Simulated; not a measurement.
**AlBSiH (quartet): geometry optimisation**

Where does this start of AlBSiH (quartet) end when it is relaxed?

Program: an electronic-structure code, Gaussian basis. Level of theory: UKS PBE0/def2-TZVP. These are calculated values, not measurements.

### Step 1. Starting geometry

4 atoms, charge 0, spin multiplicity 4.

Atoms are counted from 1 here; the program's logs count them from 0.

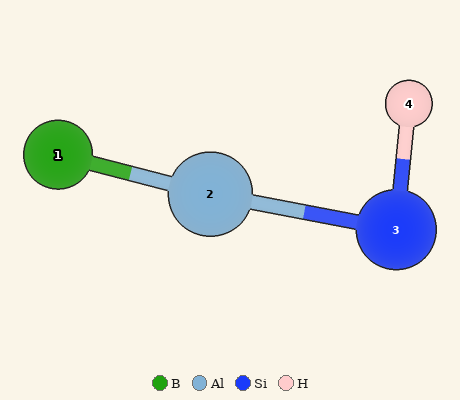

Start geometry, drawn with boron green, aluminium light blue, silicon blue, hydrogen pink; atoms are numbered from 1 in the order of the file.

The start was built by rule and, where that kept it together, relaxed with GFN2-xTB. Sticks and bond lists go by distance. 

### Step 2. Relaxation

in.yaml reads:

```yaml
crystal:
  periodic: [false, false, false]
  atoms:
    - {symbol: B, position_ang: [-2.641428, 0.390153, 0.002310]}
    - {symbol: Al, position_ang: [-0.708888, 0.037358, 0.000252]}
    - {symbol: Si, position_ang: [1.637468, -0.234548, -0.001392]}
    - {symbol: H, position_ang: [1.680913, 1.350758, 0.007258]}
basis:
  gaussian: {orbitals: def2-TZVP}
magnetization: {spin_polarized: true, initial_magnetization: 3}
hamiltonian: {xc: pbe0}
relax: {f_tol: 0.004, max_steps: 80}
```

Launch:

```
$ dft run in.yaml --threads 1 --pin off --events-out ev --progress --plain --max-ram 2176MiB
```

The log of the run:

```text
Functional definition: PBE0
  name "PBE0"
  cite "Adamo & Barone, J. Chem. Phys. 110, 6158 (1999) doi:10.1063/1.478522"
  cite "Perdew, Burke & Ernzerhof, Phys. Rev. Lett. 77, 3865 (1996) doi:10.1103/PhysRevLett.77.3865"
  parent pbe
  parameter a = 0.25
  parameter kappa = 0.804
  parameter beta = 0.06672455060314922
  exchange = (1 - a)*pbe_x(kappa = kappa, mu = beta*pi^2/3) + a*exact_x
  correlation = pbe_c(beta = beta)
760 factors; their error is unknown
mean field evaluation 1: about -15152.2533 eV, gradient 1.1e1 eV
mean field evaluation 2: about -15151.3417 eV, gradient 1.3e1 eV
mean field evaluation 4: about -15153.4404 eV, gradient 1.4e0 eV
mean field evaluation 8: about -15153.4827 eV, gradient 1.7e-1 eV
mean field evaluation 16: about -15153.5296 eV, gradient 1.4e-3 eV
mean field evaluation 32: about -15153.0897 eV, gradient 2.7e0 eV
mean field -15153.52964218 eV, -556.8819429188 hartree, gradient 1.3e-5 eV, S^2 3.754195; 4 other end points of the search recorded, 0 dependent functions left out
the calculation of the forces begins
reference -15153.52967183 eV, -556.8819440086 hartree; 18, 15 occupied and 93, 96 virtual orbitals, 760 factors
relax step   1: F+E_penalty+E_count = -15153.52964218 eV  Δ(F+E_penalty+E_count) = +0.000e0 eV  max|allowed force component| = 9.634e-1 eV/Å  Δτ_max = 0.0000 Å  (93 SCF iters, accepted)
these checks for a lower state are left out or cut short: starts, cluster_reference, orbital_swaps, neighbouring_geometries, increment
760 factors; their error is unknown
mean field -15153.59084542 eV, -556.8841920963 hartree, gradient 1.8e-5 eV, S^2 3.754788; 0 other end points of the search recorded, 0 dependent functions left out
the calculation of the forces begins
reference -15153.59087515 eV, -556.8841931889 hartree; 18, 15 occupied and 93, 96 virtual orbitals, 760 factors
relax step   2: F+E_penalty+E_count = -15153.59084542 eV  Δ(F+E_penalty+E_count) = -6.120e-2 eV  max|allowed force component| = 4.919e-1 eV/Å  Δτ_max = 0.0817 Å  (66 SCF iters, accepted)
these checks for a lower state are left out or cut short: starts, cluster_reference, orbital_swaps, neighbouring_geometries, increment
760 factors; their error is unknown
mean field -15153.60200247 eV, -556.8846021104 hartree, gradient 1.8e-5 eV, S^2 3.755368; 0 other end points of the search recorded, 0 dependent functions left out
the calculation of the forces begins
reference -15153.60203227 eV, -556.8846032054 hartree; 18, 15 occupied and 93, 96 virtual orbitals, 760 factors
relax step   3: F+E_penalty+E_count = -15153.60200247 eV  Δ(F+E_penalty+E_count) = -1.116e-2 eV  max|allowed force component| = 1.394e-1 eV/Å  Δτ_max = 0.0311 Å  (65 SCF iters, accepted)
these checks for a lower state are left out or cut short: starts, cluster_reference, orbital_swaps, neighbouring_geometries, increment
760 factors; their error is unknown
mean field evaluation 64: about -15153.6028 eV, gradient 2.4e-5 eV
mean field -15153.60282801 eV, -556.8846324484 hartree, gradient 8.6e-6 eV, S^2 3.755570; 0 other end points of the search recorded, 0 dependent functions left out
the calculation of the forces begins
reference -15153.60285781 eV, -556.8846335436 hartree; 18, 15 occupied and 93, 96 virtual orbitals, 760 factors
relax step   4: F+E_penalty+E_count = -15153.60282801 eV  Δ(F+E_penalty+E_count) = -8.255e-4 eV  max|allowed force component| = 2.547e-2 eV/Å  Δτ_max = 0.0076 Å  (66 SCF iters, accepted)
these checks for a lower state are left out or cut short: starts, cluster_reference, orbital_swaps, neighbouring_geometries, increment
760 factors; their error is unknown
mean field -15153.60303859 eV, -556.8846401870 hartree, gradient 1.5e-5 eV, S^2 3.755575; 0 other end points of the search recorded, 0 dependent functions left out
the calculation of the forces begins
reference -15153.60306838 eV, -556.8846412817 hartree; 18, 15 occupied and 93, 96 virtual orbitals, 760 factors
relax step   5: F+E_penalty+E_count = -15153.60303859 eV  Δ(F+E_penalty+E_count) = -2.106e-4 eV  max|allowed force component| = 2.879e-2 eV/Å  Δτ_max = 0.0115 Å  (50 SCF iters, accepted)
these checks for a lower state are left out or cut short: starts, cluster_reference, orbital_swaps, neighbouring_geometries, increment
760 factors; their error is unknown
mean field -15153.60301178 eV, -556.8846392021 hartree, gradient 1.7e-5 eV, S^2 3.755486; 0 other end points of the search recorded, 0 dependent functions left out
the calculation of the forces begins
reference -15153.60304154 eV, -556.8846402954 hartree; 18, 15 occupied and 93, 96 virtual orbitals, 760 factors
relax step   6: F+E_penalty+E_count = -15153.60301178 eV  Δ(F+E_penalty+E_count) = +2.680e-5 eV  max|allowed force component| = 5.987e-2 eV/Å  Δτ_max = 0.0191 Å  (53 SCF iters, rejected (line search))
these checks for a lower state are left out or cut short: starts, cluster_reference, orbital_swaps, neighbouring_geometries, increment
760 factors; their error is unknown
mean field evaluation 96: about -15153.5572 eV, gradient 3.0e-1 eV
mean field -15153.60319914 eV, -556.8846460871 hartree, gradient 1.4e-5 eV, S^2 3.755575; 0 other end points of the search recorded, 0 dependent functions left out
the calculation of the forces begins
reference -15153.60322892 eV, -556.8846471815 hartree; 18, 15 occupied and 93, 96 virtual orbitals, 760 factors
relax step   7: F+E_penalty+E_count = -15153.60319914 eV  Δ(F+E_penalty+E_count) = -1.606e-4 eV  max|allowed force component| = 6.244e-3 eV/Å  Δτ_max = 0.0093 Å  (62 SCF iters, accepted)
these checks for a lower state are left out or cut short: starts, cluster_reference, orbital_swaps, neighbouring_geometries, increment
760 factors; their error is unknown
mean field -15153.60333356 eV, -556.8846510270 hartree, gradient 1.6e-5 eV, S^2 3.755571; 0 other end points of the search recorded, 0 dependent functions left out
the calculation of the forces begins
reference -15153.60336332 eV, -556.8846521208 hartree; 18, 15 occupied and 93, 96 virtual orbitals, 760 factors
relax step   8: F+E_penalty+E_count = -15153.60333356 eV  Δ(F+E_penalty+E_count) = -1.344e-4 eV  max|allowed force component| = 1.235e-2 eV/Å  Δτ_max = 0.0204 Å  (51 SCF iters, accepted)
these checks for a lower state are left out or cut short: starts, cluster_reference, orbital_swaps, neighbouring_geometries, increment
760 factors; their error is unknown
mean field -15153.60334885 eV, -556.8846515889 hartree, gradient 2.0e-5 eV, S^2 3.755564; 0 other end points of the search recorded, 0 dependent functions left out
the calculation of the forces begins
reference -15153.60337861 eV, -556.8846526826 hartree; 18, 15 occupied and 93, 96 virtual orbitals, 760 factors
relax step   9: F+E_penalty+E_count = -15153.60334885 eV  Δ(F+E_penalty+E_count) = -1.529e-5 eV  max|allowed force component| = 7.236e-3 eV/Å  Δτ_max = 0.0046 Å  (60 SCF iters, accepted)
these checks for a lower state are left out or cut short: starts, cluster_reference, orbital_swaps, neighbouring_geometries, increment
760 factors; their error is unknown
mean field evaluation 128: about -15153.6034 eV, gradient 5.3e-5 eV
mean field -15153.60335166 eV, -556.8846516921 hartree, gradient 9.8e-6 eV, S^2 3.755557; 0 other end points of the search recorded, 0 dependent functions left out
the calculation of the forces begins
reference -15153.60338142 eV, -556.8846527858 hartree; 18, 15 occupied and 93, 96 virtual orbitals, 760 factors
relax step  10: F+E_penalty+E_count = -15153.60335166 eV  Δ(F+E_penalty+E_count) = -2.810e-6 eV  max|allowed force component| = 4.157e-4 eV/Å  Δτ_max = 0.0010 Å  (57 SCF iters, accepted)
760 factors; their error is unknown
mean field evaluation 160: about -15153.5126 eV, gradient 8.1e-1 eV
mean field -15153.60335166 eV, -556.8846516921 hartree, gradient 9.7e-6 eV, S^2 3.755557; 5 other end points of the search recorded, 0 dependent functions left out
the calculation of the forces begins
reference -15153.60338142 eV, -556.8846527858 hartree; 18, 15 occupied and 93, 96 virtual orbitals, 760 factors
Total energy: -15153.60338142 eV, -556.8846527858 hartree
Atom 0 at    -2.720854     0.348197     0.002086 Å, force    -0.000035    -0.000037    -0.000000 eV/Å
Atom 1 at    -0.681156     0.128092     0.000745 Å, force    -0.000328     0.000164     0.000001 eV/Å
Atom 2 at     1.680099    -0.235236    -0.001399 Å, force     0.000416    -0.000364    -0.000002 eV/Å
Atom 3 at     1.689976     1.302668     0.006995 Å, force    -0.000053     0.000237     0.000001 eV/Å
Dipole moment:    -0.040157     0.016836     0.000095 e Å
```

Run time: 54 s. Hardware: 1 thread of Intel Xeon Platinum 8488C, shared host; peak memory 0.3 GiB.

Energy and force along the way:

| step | energy from step 1 (eV) | largest force component (eV/Å) |
| --- | --- | --- |
| 1 | 0.0000 | 0.9634 |
| 2 | -0.0612 | 0.4919 |
| 3 | -0.0724 | 0.1394 |
| 4 | -0.0732 | 0.0255 |
| 5 | -0.0734 | 0.0288 |
| 6 | -0.0734 | 0.0599 |
| 7 | -0.0736 | 0.0062 |
| 8 | -0.0737 | 0.0123 |
| 9 | -0.0737 | 0.0072 |
| 10 | -0.0737 | 0.0004 |

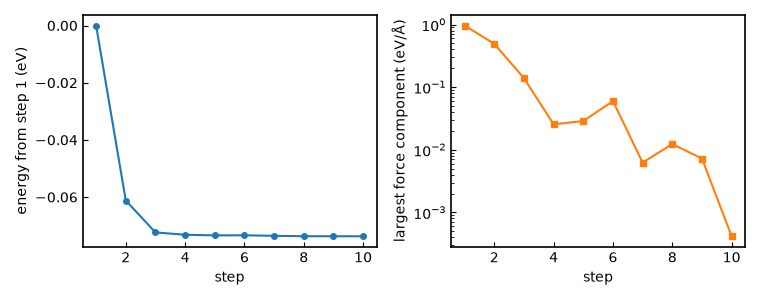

Energy and largest force along the relaxation.

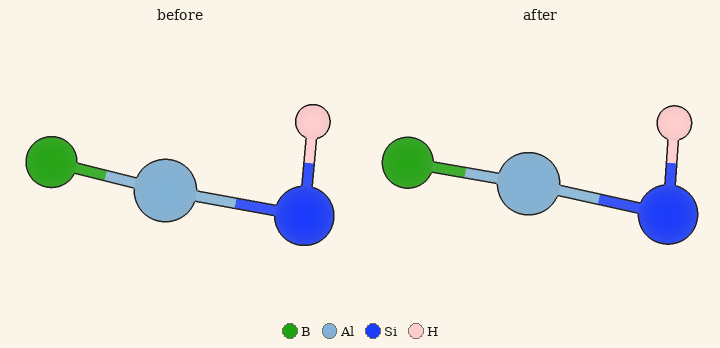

The geometry before (left) and after (right).

Bonds that changed most:

| bond | before (Å) | after (Å) | change (Å) |
| --- | --- | --- | --- |
| B1–Al2 | 1.964 | 2.052 | +0.087 |
| Si3–H4 | 1.586 | 1.538 | -0.048 |
| Al2–Si3 | 2.362 | 2.389 | +0.027 |

Mulliken charges at the end point, from the report:

| atom | value (e) |
| --- | --- |
| B1 | -0.04 |
| Al2 | 0.19 |
| Si3 | -0.15 |
| H4 | 0.00 |

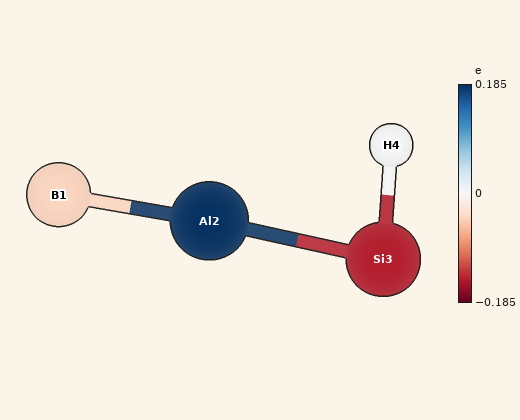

Mulliken charges at the end point, from the report, as colours on the atoms.

At the end: Bond lengths: B1–Al2 2.052 Å, Al2–Si3 2.389 Å, Si3–H4 1.538 Å. Angles: B1–Al2–Si3 177.4°, Al2–Si3–H4 81.6°.

### Step 3. Results

| quantity | value |
| --- | --- |
| steps | 10 |
| energy gained | 0.074 eV |
| shift from the start (rms) | 0.073 Å |
| total energy | -15153.6034 eV |
| dipole moment | 0.21 D |
| ⟨S²⟩ | 3.756 |

What this shows: The bonds of the start are those of the end. B1–Al2 went from 1.964 to 2.052 Å. No vibrations were run, so this is a stationary point, not a proven minimum, and this spin need not be the ground state's.
